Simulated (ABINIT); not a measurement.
**Dielectric calculation, with input and output: ScF$_{3}$ (part 1 of 2)**

- system: ScF$_{3}$ (4 atoms in the cell)
- method: Kohn-Sham DFT of a periodic cell, PBE, PseudoDojo NC SR PBE v0.4.1 standard, no spin polarisation (ABINIT 10.8.3)

The structure derives from an entry of the Crystallography Open Database.

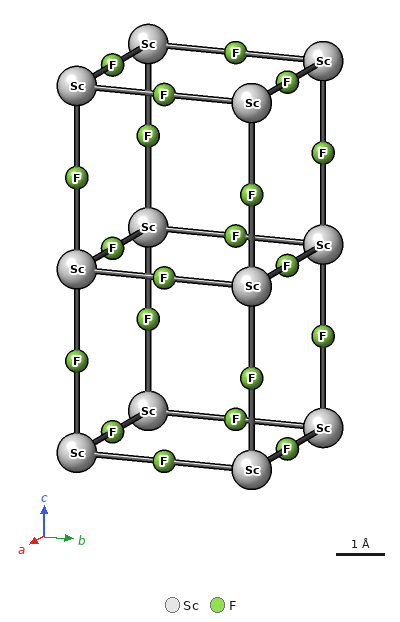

**Figure 1.** The structure (ball-and-stick view of the cell of the calculation, repeated 1 × 1 × 2, seen slightly off an axis). An atom can appear more than once, as a periodic image.

Results in brief:

| quantity | value |
| --- | --- |
| outcome | converged |
| space group (tolerance 0.01 Å) | Pm-3m (221) |
| electrons treated | 32 |
| free energy | −3338.4720 eV |
| Fermi energy | −2.064 eV |
| pressure | 1.48 GPa |
| largest force (length of the vector) | under 0.001 eV/Å |
| ε∞ (xx, yy, zz) | 2.22, 2.22, 2.22 |
| Born charges (mean of the diagonal) | Sc1 (3.97 e); all 3 F atoms (−1.32 e) |
| hardware | 4 threads of Intel Xeon (Sapphire Rapids), 16 GiB of memory available, shared host |

Remarks:

Points of doubt noted for this run: cutoff too low for stress.

Input file:
```
# Datasets
ndtset 3

# Pseudopotentials
pp_dirpath "./"
pseudos "Sc.upf, F.upf"

# Structure
acell 3*1.0
rprim
     7.5824315888     0.0000000000     0.0000000000
     0.0000000000     7.5824315888     0.0000000000
     0.0000000000     0.0000000000     7.5824315888
ntypat 2
znucl 21 9
natom 4
typat 1 2 2 2
xred
            0.0            0.0            0.0
            0.0            0.0            1/2
            0.0            1/2            0.0
            1/2            0.0            0.0

# Plane-wave basis
ecut 35.0

# k points
ngkpt 4 4 4
nshiftk 1
shiftk 0.5 0.5 0.5

# Exchange and correlation
ixc 11

# Bands and occupations
nband 16
occopt 1

# SCF cycle
nstep 80
diemac 6.0

# Output
prteig 0
prtebands 0
prtwf 0
prtden 0
prtpot 0

# Dataset 1: ground state
kptopt1 1
tolvrs1 1.0e-15
prtwf1 1

# Dataset 2: derivatives of the wave functions by k
iscf2 -3
rfelfd2 2
rfdir2 1 1 1
getwfk2 1
kptopt2 2
nqpt2 1
qpt2 0.0 0.0 0.0
tolwfr2 1.0e-18
prtwf2 1

# Dataset 3: response at q = 0 to electric field
rfelfd3 3
rfdir3 1 1 1
getwfk3 1
getddk3 2
kptopt3 2
nqpt3 1
qpt3 0.0 0.0 0.0
tolvrs3 1.0e-8
```

File mrgddb.in:
```
merged_DDB
ScF3
2
runo_DS1_DDB
runo_DS3_DDB
```

File anaddb.abi:
```
ddb_filepath "merged_DDB"
output_file "anaddb.abo"
outdata_prefix "ana"
asr 1
chneut 1
dipdip 1
dieflag 2
enunit 0
```

Run as:
```bash
mpirun --bind-to none -np 4 abinit run.abi > log 2>&1
mrgddb < mrgddb.in > mrgddb.log 2>&1
anaddb anaddb.abi > anaddb.log 2>&1
```

The program's output:
```
.Version 10.8.3 of ABINIT
 DATASET    1 : space group Pm -3 m (#221); Bravais cP (primitive cubic)
================================================================================
 Values of the parameters that define the memory need for DATASET  1.
     intxc =       0    ionmov =       0      iscf =       7    lmnmax =       6
     lnmax =       6     mgfft =      45  mpssoang =       3    mqgrid =    3001
     natom =       4  nloc_mem =       1    nspden =       1   nspinor =       1
    nsppol =       1      nsym =      48    n1xccc =    2501    ntypat =       2
    occopt =       1   xclevel =       2
       mpw =        4341          nfft =       91125          nkpt =           4
================================================================================
================================================================================

 DATASET    2 : space group Pm -3 m (#221); Bravais cP (primitive cubic)
================================================================================
 Values of the parameters that define the memory need for DATASET  2 (RF).
     intxc =       0      iscf =      -3    lmnmax =       6     lnmax =       6
     mgfft =      45  mpssoang =       3    mqgrid =    3001     natom =       4
  nloc_mem =       1    nspden =       1   nspinor =       1    nsppol =       1
      nsym =      48    n1xccc =    2501    ntypat =       2    occopt =       1
   xclevel =       2
      nfft =       91125          nkpt =          32
================================================================================
================================================================================

 DATASET    3 : space group Pm -3 m (#221); Bravais cP (primitive cubic)
================================================================================
 Values of the parameters that define the memory need for DATASET  3 (RF).
     intxc =       0      iscf =       7    lmnmax =       6     lnmax =       6
     mgfft =      45  mpssoang =       3    mqgrid =    3001     natom =       4
  nloc_mem =       1    nspden =       1   nspinor =       1    nsppol =       1
      nsym =      48    n1xccc =    2501    ntypat =       2    occopt =       1
   xclevel =       2
      nfft =       91125          nkpt =          32
================================================================================
================================================================================

--------------------------------------------------------------------------------
------------- Echo of variables that govern the present computation ------------
--------------------------------------------------------------------------------
 -outvars: echo values of preprocessed input variables --------
            acell      1.0000000000E+00  1.0000000000E+00  1.0000000000E+00 Bohr
              amu      4.49559100E+01  1.89984032E+01
           diemac      6.00000000E+00
             ecut      3.50000000E+01 Hartree
           getddk1          0
           getddk2          0
           getddk3          2
           getwfk1          0
           getwfk2          1
           getwfk3          1
             iscf1          7
             iscf2         -3
             iscf3          7
              ixc          11
           jdtset        1    2    3
           kptopt1          1
           kptopt2          2
           kptopt3          2
         kptrlatt        4    0    0      0    4    0      0    0    4
          kptrlen      3.03297264E+01
            natom           4
            nband1         16
            nband2         16
            nband3         16
           ndtset           3
            ngfft          45      45      45
             nkpt1          4
             nkpt2         32
             nkpt3         32
             nqpt1          0
             nqpt2          1
             nqpt3          1
            nstep          80
             nsym          48
           ntypat           2
        optdriver1          0
        optdriver2          1
        optdriver3          1
           prtden           0
        prtebands           0
           prteig           0
            prtwf1          1
            prtwf2          1
            prtwf3          0
           rfelfd1          0
           rfelfd2          2
           rfelfd3          3
            rprim      7.5824315888E+00  0.0000000000E+00  0.0000000000E+00
                       0.0000000000E+00  7.5824315888E+00  0.0000000000E+00
                       0.0000000000E+00  0.0000000000E+00  7.5824315888E+00
           shiftk      5.00000000E-01  5.00000000E-01  5.00000000E-01
          spgroup         221
           tolvrs1     1.00000000E-15
           tolvrs2     0.00000000E+00
           tolvrs3     1.00000000E-08
           tolwfr1     0.00000000E+00
           tolwfr2     1.00000000E-18
           tolwfr3     0.00000000E+00
            typat      1  2  2  2
           xangst      0.0000000000E+00  0.0000000000E+00  0.0000000000E+00
                       0.0000000000E+00  0.0000000000E+00  2.0062249987E+00
                       0.0000000000E+00  2.0062249987E+00  0.0000000000E+00
                       2.0062249987E+00  0.0000000000E+00  0.0000000000E+00
            xcart      0.0000000000E+00  0.0000000000E+00  0.0000000000E+00
                       0.0000000000E+00  0.0000000000E+00  3.7912157944E+00
                       0.0000000000E+00  3.7912157944E+00  0.0000000000E+00
                       3.7912157944E+00  0.0000000000E+00  0.0000000000E+00
             xred      0.0000000000E+00  0.0000000000E+00  0.0000000000E+00
                       0.0000000000E+00  0.0000000000E+00  5.0000000000E-01
                       0.0000000000E+00  5.0000000000E-01  0.0000000000E+00
                       5.0000000000E-01  0.0000000000E+00  0.0000000000E+00
            znucl       21.00000    9.00000

================================================================================

 chkinp: Checking input parameters for consistency, jdtset=   1.

 chkinp: Checking input parameters for consistency, jdtset=   2.

 chkinp: Checking input parameters for consistency, jdtset=   3.

================================================================================
== DATASET  1 ==================================================================

--- !DatasetInfo
iteration_state: {dtset: 1, }
dimensions: {natom: 4, nkpt: 4, mband: 16, nsppol: 1, nspinor: 1, nspden: 1, mpw: 4341, }
cutoff_energies: {ecut:  35.0, pawecutdg:  -1.0, }
electrons: {nelect:   3.20000000E+01, charge:   0.00000000E+00, occopt:   1.00000000E+00, tsmear:   1.00000000E-02, }
meta: {optdriver: 0, ionmov: 0, optcell: 0, iscf: 7, paral_kgb: 0, }
...

 Exchange-correlation functional for the present dataset will be:
  GGA: Perdew-Burke-Ernzerhof functional - ixc=11
  J.P.Perdew, K.Burke, M.Ernzerhof, PRL 77, 3865 (1996)

 Real(R)+Recip(G) space primitive vectors, cartesian coordinates (Bohr,Bohr^-1):
 R(1)=  7.5824316  0.0000000  0.0000000  G(1)=  0.1318838  0.0000000  0.0000000
 R(2)=  0.0000000  7.5824316  0.0000000  G(2)=  0.0000000  0.1318838  0.0000000
 R(3)=  0.0000000  0.0000000  7.5824316  G(3)=  0.0000000  0.0000000  0.1318838
 Unit cell volume ucvol=  4.3593878E+02 bohr^3
 Angles (23,13,12)=  9.00000000E+01  9.00000000E+01  9.00000000E+01 degrees

 getcut: wavevector=  0.0000  0.0000  0.0000  ngfft=  45  45  45
         ecut(hartree)=     35.000   => boxcut(ratio)=   2.17894

--- Pseudopotential description ------------------------------------------------
- pspini: atom type   1  psp file is ./Sc.upf
  21.00000  11.00000  171031                  znucl, zion, pspdat
12 -101130 2 -1 1662                          pspcod,pspxc,lmax,lloc,mmax
     nproj     2     2     2

- pspini: atom type   2  psp file is ./F.upf
   9.00000   7.00000  171031                  znucl, zion, pspdat
12 -101130 2 -1 832                           pspcod,pspxc,lmax,lloc,mmax
     nproj     2     2     1

   8.99500156E+02                                ecore*ucvol(ha*bohr**3)
--------------------------------------------------------------------------------

================================================================================

--- !BeginCycle
iteration_state: {dtset: 1, }
solver: {iscf: 7, nstep: 80, nline: 4, wfoptalg: 0, }
tolerances: {tolvrs: 1.00E-15, }
...

     iter   Etot(hartree)      deltaE(h)  residm     vres2
 ETOT  1  -122.31666344051    -1.223E+02 3.299E-01 1.865E+02
 ETOT  2  -122.67194175203    -3.553E-01 9.905E-04 6.023E+01
 ETOT  3  -122.68308656009    -1.114E-02 1.866E-04 1.727E+01
 ETOT  4  -122.68649013973    -3.404E-03 7.830E-05 1.428E+00
 ETOT  5  -122.68656242483    -7.229E-05 1.977E-06 2.183E-01
 ETOT  6  -122.68657808836    -1.566E-05 2.609E-07 2.914E-02
 ETOT  7  -122.68658298012    -4.892E-06 4.295E-08 8.836E-04
 ETOT  8  -122.68658320199    -2.219E-07 5.027E-09 1.145E-04
 ETOT  9  -122.68658321707    -1.508E-08 2.847E-10 1.283E-05
 ETOT 10  -122.68658321818    -1.102E-09 2.347E-11 1.283E-06
 ETOT 11  -122.68658321848    -3.045E-10 3.661E-12 1.392E-07
 ETOT 12  -122.68658321849    -6.622E-12 5.376E-14 9.260E-09
 ETOT 13  -122.68658321849     2.274E-12 9.134E-15 2.328E-09
 ETOT 14  -122.68658321848     1.776E-12 7.785E-15 7.150E-11
 ETOT 15  -122.68658321849    -6.452E-12 1.159E-16 2.407E-11
 ETOT 16  -122.68658321849     2.416E-12 1.126E-17 1.947E-12
 ETOT 17  -122.68658321849    -3.155E-12 1.855E-18 2.093E-14
 ETOT 18  -122.68658321849    -2.998E-12 2.058E-19 4.097E-15
 ETOT 19  -122.68658321849     5.969E-13 5.758E-21 1.953E-15
 ETOT 20  -122.68658321850    -1.251E-12 8.377E-21 6.366E-17

 At SCF step   20       vres2   =  6.37E-17 < tolvrs=  1.00E-15 =>converged.

 Cartesian components of stress tensor (hartree/bohr^3)
  sigma(1 1)= -5.03067041E-05  sigma(3 2)=  0.00000000E+00
  sigma(2 2)= -5.03067041E-05  sigma(3 1)=  0.00000000E+00
  sigma(3 3)= -5.03067041E-05  sigma(2 1)=  0.00000000E+00

--- !ResultsGS
iteration_state: {dtset: 1, }
comment   : Summary of ground state results
lattice_vectors:
- [  7.5824316,   0.0000000,   0.0000000, ]
- [  0.0000000,   7.5824316,   0.0000000, ]
- [  0.0000000,   0.0000000,   7.5824316, ]
lattice_lengths: [   7.58243,    7.58243,    7.58243, ]
lattice_angles: [ 90.000,  90.000,  90.000, ] # degrees, (23, 13, 12)
lattice_volume:   4.3593878E+02
convergence: {deltae: -1.251E-12, res2:  6.366E-17, residm:  8.377E-21, diffor: null, }
etotal    :  -1.22686583E+02
entropy   :   0.00000000E+00
fermie    :  -7.58554203E-02
cartesian_stress_tensor: # hartree/bohr^3
- [ -5.03067041E-05,   0.00000000E+00,   0.00000000E+00, ]
- [  0.00000000E+00,  -5.03067041E-05,   0.00000000E+00, ]
- [  0.00000000E+00,   0.00000000E+00,  -5.03067041E-05, ]
pressure_GPa:   1.4801E+00
xred      :
- [  0.0000E+00,   0.0000E+00,   0.0000E+00, Sc]
- [  0.0000E+00,   0.0000E+00,   5.0000E-01,  F]
- [  0.0000E+00,   5.0000E-01,   0.0000E+00,  F]
- [  5.0000E-01,   0.0000E+00,   0.0000E+00,  F]
cartesian_forces: # hartree/bohr
- [ -0.00000000E+00,  -0.00000000E+00,  -0.00000000E+00, ]
- [ -0.00000000E+00,  -0.00000000E+00,  -0.00000000E+00, ]
- [ -0.00000000E+00,  -0.00000000E+00,  -0.00000000E+00, ]
- [ -0.00000000E+00,  -0.00000000E+00,  -0.00000000E+00, ]
force_length_stats: {min:   0.00000000E+00, max:   0.00000000E+00, mean:   0.00000000E+00, }
...

 Integrated electronic density in atomic spheres:
 ------------------------------------------------
 Atom  Sphere_radius  Integrated_density
    1        2.00000          8.34607551
    2        2.00000          7.09547224
    3        2.00000          7.09547224
    4        2.00000          7.09547224
================================================================================

 ----iterations are completed or convergence reached----

 Mean square residual over all n,k,spin=   37.000E-22; max=  83.770E-22
 reduced coordinates (array xred) for    4 atoms
       0.000000000000      0.000000000000      0.000000000000
       0.000000000000      0.000000000000      0.500000000000
       0.000000000000      0.500000000000      0.000000000000
       0.500000000000      0.000000000000      0.000000000000
 rms dE/dt=  0.0000E+00; max dE/dt=  0.0000E+00; dE/dt below (all hartree)
    1       0.000000000000      0.000000000000      0.000000000000
    2       0.000000000000      0.000000000000      0.000000000000
    3       0.000000000000      0.000000000000      0.000000000000
    4       0.000000000000      0.000000000000      0.000000000000

 cartesian coordinates (angstrom) at end:
    1      0.00000000000000     0.00000000000000     0.00000000000000
    2      0.00000000000000     0.00000000000000     2.00622499865095
    3      0.00000000000000     2.00622499865095     0.00000000000000
    4      2.00622499865095     0.00000000000000     0.00000000000000

 cartesian forces (hartree/bohr) at end:
    1     -0.00000000000000    -0.00000000000000    -0.00000000000000
    2     -0.00000000000000    -0.00000000000000    -0.00000000000000
    3     -0.00000000000000    -0.00000000000000    -0.00000000000000
    4     -0.00000000000000    -0.00000000000000    -0.00000000000000
 frms,max,avg= 0.0000000E+00 0.0000000E+00   0.000E+00  0.000E+00  0.000E+00 h/b

 cartesian forces (eV/Angstrom) at end:
    1     -0.00000000000000    -0.00000000000000    -0.00000000000000
    2     -0.00000000000000    -0.00000000000000    -0.00000000000000
    3     -0.00000000000000    -0.00000000000000    -0.00000000000000
    4     -0.00000000000000    -0.00000000000000    -0.00000000000000
 frms,max,avg= 0.0000000E+00 0.0000000E+00   0.000E+00  0.000E+00  0.000E+00 e/A
 length scales=  1.000000000000  1.000000000000  1.000000000000 bohr
              =  0.529177210544  0.529177210544  0.529177210544 angstroms
 Fermi (or HOMO) energy (hartree) =  -0.07586   Average Vxc (hartree)=  -0.30282
 Eigenvalues (hartree) for nkpt=   4  k points:
 kpt#   1, nband= 16, wtk=  0.12500, kpt=  0.1250  0.1250  0.1250 (reduced coord)
  -1.76000   -0.97875   -0.97866   -0.97866   -0.80124   -0.79311   -0.79311   -0.14199
  -0.14022   -0.14022   -0.10579   -0.10431   -0.10431   -0.09355   -0.09355   -0.09070
 prteigrs : prtvol=0 or 1, do not print more k-points.

--- !EnergyTerms
iteration_state     : {dtset: 1, }
comment             : Components of total free energy in Hartree
kinetic             :  6.60327822706397E+01
hartree             :  4.61625091128855E+01
xc                  : -2.47764653808386E+01
Ewald energy        : -6.43578361523674E+01
psp_core            :  2.06336348663440E+00
local_psp           : -1.42575300920723E+02
non_local_psp       : -5.23563563472538E+00
total_energy        : -1.22686583218495E+02
total_energy_eV     : -3.33847200315816E+03
band_energy         : -1.63570136784226E+01
...

 Cartesian components of stress tensor (hartree/bohr^3)
  sigma(1 1)= -5.03067041E-05  sigma(3 2)=  0.00000000E+00
  sigma(2 2)= -5.03067041E-05  sigma(3 1)=  0.00000000E+00
  sigma(3 3)= -5.03067041E-05  sigma(2 1)=  0.00000000E+00
```
